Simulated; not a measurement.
## Single-point calculation of NbRh

NbRh (4 atoms in the cell), computed with DFT PBEsol, scalar-relativistic, plane waves, PAW, no spin polarisation.

The structure derives from an entry of the Crystallography Open Database. It belongs to a series of runs on one base structure; here: the database's cell and atoms. Figures and captions count atoms from 1; the log counts them from 0 in places.

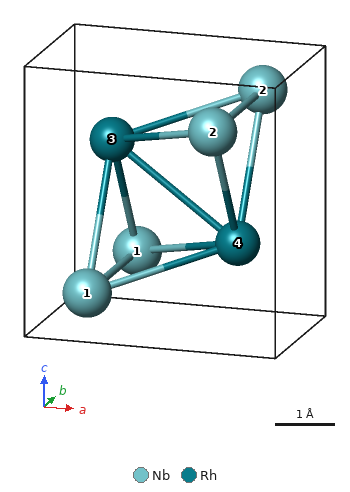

The structure as given in the input (ball-and-stick view of the cell of the calculation, seen slightly off an axis; atoms are numbered from 1 in the order of the input). An atom can appear more than once, as a periodic image.

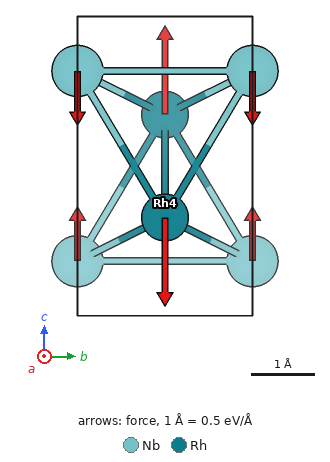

Forces on the atoms as red arrows (ball-and-stick view of the cell of the calculation, along the a axis; atoms are numbered from 1 in the order of the input). The largest act on Rh3, Rh4 (0.72 eV/Å); Nb1, Nb2 (0.45 eV/Å). The geometry is not a stationary point of this energy.

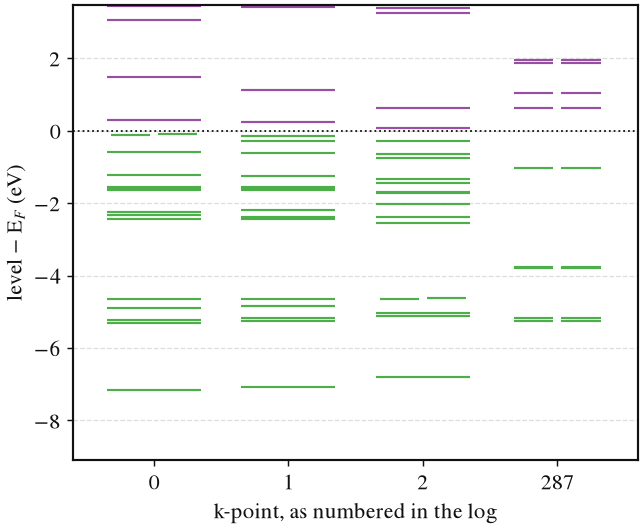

Kohn–Sham levels near the Fermi level (dotted) at the few k-points that the log prints; levels within 0.02 eV of each other stand side by side. The system is metallic on the full mesh.

The input that produced these results follows, with the program's output.

Input file:
```yaml
crystal:
  lattice:
    - [4.51, 0.0, 0.0]
    - [0.0, 2.813, 0.0]
    - [0.0, 0.0, 4.808]
  atoms:
    - { symbol: Nb, position: [0.25, 0.0, 0.182] }
    - { symbol: Nb, position: [0.75, 0.0, 0.818] }
    - { symbol: Rh, position: [0.25, 0.5, 0.672] }
    - { symbol: Rh, position: [0.75, 0.5, 0.328] }
basis:
  ecutwfc: 420
kpoints:
  mp_grid: { grid: [10, 14, 10] }
hamiltonian:
  xc: pbesol
scf:
  occupations: { method: gaussian, width: 0.1 }
output:
  forces: true
  stress: true
  eigenvalues: true
  populations: true
```

Run as:
```bash
dft run input.yaml --threads 1 --pin off --max-ram 2560MiB --backend cpu --events-out ev --progress --plain --runs-dir out
```

Log:
```
Engine: dft, x86_64-unknown-linux-gnu
Pseudopotentials: kind: paw
Pseudopotential: Nb, paw, valence charge 13, recommended cutoff 420 eV (normal), Nb.paw
Pseudopotential: Rh, paw, valence charge 17, recommended cutoff 420 eV (normal), Rh.paw
Functional definition: PBEsol
  exchange = pbesol_x
  correlation = pbesol_c
Crystal: 4 atoms, lattice volume = 60.997 Å³
Basis set: ecut = 420 eV, 1183 PW (Γ), exchange–correlation on 64×40×72 points (8 copies of the dense FFT grid, shifted against one another)
Bands: 36, of which v1, the nominal top of the filled ones, is band 30 counted from 1 (29 counted from 0)
Symmetry: 8 space group operations
Space group: Pmma (ITA 51), of the structure as read, at distance tolerance 3.9e-5 Å
k-points: 288 of 1400
Non-local potential: Nb, projectors of the file, l = 0: 3, l = 1: 2, l = 2: 2, l = 3: 1
Non-local potential: Rh, projectors of the file, l = 0: 3, l = 1: 2, l = 2: 2, l = 3: 1
PAW form: soft (Blöchl's): semilocal exchange-correlation on the pseudo side does not see the compensation charge
PAW frozen core: Nb, regenerated for the run's functional, and the local potential with it (the file was generated under x = pbe(κ = 0.804, μ = 0.2195149727645171), c = pbe(β = 0.06672455060314922))
PAW frozen core: Rh, regenerated for the run's functional, and the local potential with it (the file was generated under x = pbe(κ = 0.804, μ = 0.2195149727645171), c = pbe(β = 0.06672455060314922))
PAW one-centre angular grid: Nb, 590 points (default); XC on 64 Gauss nodes
PAW one-centre angular grid: Rh, 590 points (default); XC on 64 Gauss nodes
Initial density: superposition of atomic densities (neutral atoms: chi_scale 0, normalization atom), corrected by the library's trained network
Initial wavefunctions: pseudopotential atomic-orbital guess
Functional: x = pbesol(κ = 0.804, μ = 0.12345679012345678), c = pbesol(β = 0.046)
SCF iter   1: F=—  HF=-21669.930620 eV  |F-HF|=—  |Δ(HF+E_count)|=         —  Δρ=7.64e-3  dr2=2.64e-2  ethr=1.77e-3  ⟨swp⟩=5.1  Hψ=33960  notcnv=0
preconditioner: auto → Kerker (q_TF=auto, 2.721 Å⁻¹)  [metal: Δε(μ)=0.000 eV  Ē_g=4.722 eV  σ=0.100 eV  W_gap=0.00  n_scr=20 (ndim 8)  ℏωp=25.2 eV  f_vac=0.000  D(μ)=4.44/eV (n_scr^D=46)]
SCF iter   2: F=—  HF=-21669.928969 eV  |F-HF|=—  |Δ(HF+E_count)|=   1.65e-3  Δρ=4.02e-3  dr2=8.13e-3  ethr=4.39e-5  ⟨swp⟩=1.9  Hψ=14038  notcnv=0
SCF iter   3: F=—  HF=-21669.927582 eV  |F-HF|=—  |Δ(HF+E_count)|=   1.39e-3  Δρ=5.73e-4  dr2=1.56e-4  ethr=1.36e-5  ⟨swp⟩=2.2  Hψ=14153  notcnv=0
SCF iter   4: F=—  HF=-21669.927567 eV  |F-HF|=—  |Δ(HF+E_count)|=   1.47e-5  Δρ=1.51e-4  dr2=1.23e-5  ethr=2.60e-7  ⟨swp⟩=2.0  Hψ=13975  notcnv=0
SCF iter   5: F=—  HF=-21669.927579 eV  |F-HF|=—  |Δ(HF+E_count)|=   1.19e-5  Δρ=4.44e-5  dr2=9.81e-7  ethr=2.05e-8  ⟨swp⟩=2.6  Hψ=16430  notcnv=0
SCF iter   6: F=-21669.927579 eV  HF=-21669.927579 eV  |F-HF|=4.64e-9  |Δ(HF+E_count)|=   1.77e-7  Δρ=7.69e-6  dr2=2.51e-8  ethr=1.67e-10  ⟨swp⟩=6.5  Hψ=42423  notcnv=0
SCF 1 converged in 6 iterations: F = -21669.927579 eV  dr2 = 2.51e-8
  greatest PAW one-centre occupation: 1.000 electrons in one spin orbital (limit 2), on the Rh atom at site 3 (counted from 0), in its partial waves of l = 0
SCF converged after 6 iterations
Free energy (F): -21669.927579 eV
Harris-Foulkes:  -21669.927579 eV  (|F-HF|=4.64e-9)
Internal energy: -21669.904713 eV  (E = F + TS)
E sigma→0 (E₀):  -21669.916146 eV
Entropy (-TS):   -0.022866 eV (-5.717 meV/atom)
Fermi energy:    20.737930 eV
--- Per-component energies (eV) ---
  E_band       = -291.177552
  E_kinetic    = 1941.940784
  E_local      = -4731.655803  (includes V_loc(G=0)·N_el)
  E_nonlocal   = 954.324695
  E_hartree    = 1645.055474
  E_xc         = -792.946264
  E_vxc        = -984.590963  (∫ρ·V_xc dr)
  E_paw        = -13083.150585  (= ΣΔE_a)
  E_vpaw       = -761.310395  (= ΣTr[D̂ρ^β])
  E_aug_tail   = 0.001689  (compensation charges beyond the density's cutoff)
  E_ewald      = -7604.404521
  E_core_change = 0.929817  (= ΣΔE_core)
  E_smearing   = -0.022866  (= −TS)
  E_closure    = -0.000000  (closes the sum)
  Σ components = -21669.927579   (vs F -21669.927579, Δ=0.00e0)
--- Forces (eV/Å), atoms counted from 1 ---
  atom   1  Nb     0.00000000     0.00000000     0.44686663
  atom   2  Nb     0.00000000    -0.00000000    -0.44686663
  atom   3  Rh     0.00000000     0.00000000     0.72271667
  atom   4  Rh     0.00000000    -0.00000000    -0.72271667
  max |Σ_I F_I| component: 0.00e0 eV/Å
--- Stress (GPa, compression-positive) ---
        1.188878      -0.000000       0.000000
       -0.000000      -1.559989      -0.000000
        0.000000      -0.000000       5.365495
  P = ⅓ Tr σ = 1.6648 GPa (16.648 kbar)
--- Band table (eV; the first three rows and the last of 288) ---
  k-point 0: bands = ["-57.6722", "-57.6484", "-33.9494", "-33.8369", "-25.6835", "-25.6455", "-25.5630", "-25.5121", "-25.4676", "-25.4426", "-10.3282", "-10.2103", "-9.8871", "-9.7603", "-9.4598", "-9.3744", "13.5677", "15.4275", "15.5083", "15.8444", "16.0767", "18.2854", "18.4096", "18.5001", "19.1114", "19.1358", "19.1898", "19.5070", "20.1474", "20.6198", "20.6345", "21.0317", "22.2170", "23.7937", "24.1674", "24.4308"]
  k-point 1: bands = ["-57.6722", "-57.6484", "-33.9496", "-33.8372", "-25.6832", "-25.6445", "-25.5623", "-25.5124", "-25.4675", "-25.4426", "-10.3275", "-10.2104", "-9.8932", "-9.7614", "-9.4602", "-9.3745", "13.6611", "15.4909", "15.5517", "15.9090", "16.0877", "18.3051", "18.3620", "18.5546", "19.0887", "19.1515", "19.1773", "19.4812", "20.1081", "20.4599", "20.5964", "20.9778", "21.8555", "24.1515", "24.2813", "24.3103"]
  k-point 2: bands = ["-57.6721", "-57.6484", "-33.9502", "-33.8378", "-25.6825", "-25.6420", "-25.5604", "-25.5131", "-25.4673", "-25.4428", "-10.3254", "-10.2102", "-9.9093", "-9.7642", "-9.4612", "-9.3748", "13.9322", "15.6217", "15.7135", "16.0981", "16.1115", "18.1977", "18.3613", "18.7080", "19.0051", "19.0530", "19.2902", "19.4093", "19.9920", "20.0986", "20.4542", "20.8006", "21.3649", "23.9859", "24.1132", "24.2650"]
  k-point 287: bands = ["-57.6388", "-57.6388", "-33.7659", "-33.7659", "-25.7101", "-25.7101", "-25.6471", "-25.6471", "-25.4999", "-25.4999", "-10.4637", "-10.4637", "-10.1814", "-10.1814", "-9.6734", "-9.6734", "15.4708", "15.4708", "15.5714", "15.5714", "16.9353", "16.9353", "16.9630", "16.9630", "19.7194", "19.7194", "21.3509", "21.3509", "21.7727", "21.7727", "22.6025", "22.6025", "22.6930", "22.6930", "24.6226", "24.6226"]
--- Löwdin populations: 4 sites ---
  site symbol       q [e]
     0     Nb     12.9747
     1     Nb     12.9747
     2     Rh     16.8784
     3     Rh     16.8784
  spilling = 0.004896 (of n_electrons = 60.000000)
```

Key numbers:

| quantity | value |
| --- | --- |
| outcome | converged |
| space group (tolerance 0.01 Å) | Pmma (51) |
| electrons treated | 60 |
| free energy | −21669.9276 eV |
| Fermi energy | 20.738 eV |
| gap on the k-point mesh | none (metallic) |
| pressure | 1.66 GPa |
| largest force (length of the vector) | 0.723 eV/Å |
| hardware | 1 thread of Oxide Virtual Turin-like (Zen 5), 32 GiB of memory available, shared host |
| wall time | 16 s |
| peak memory | 0.7 GiB |
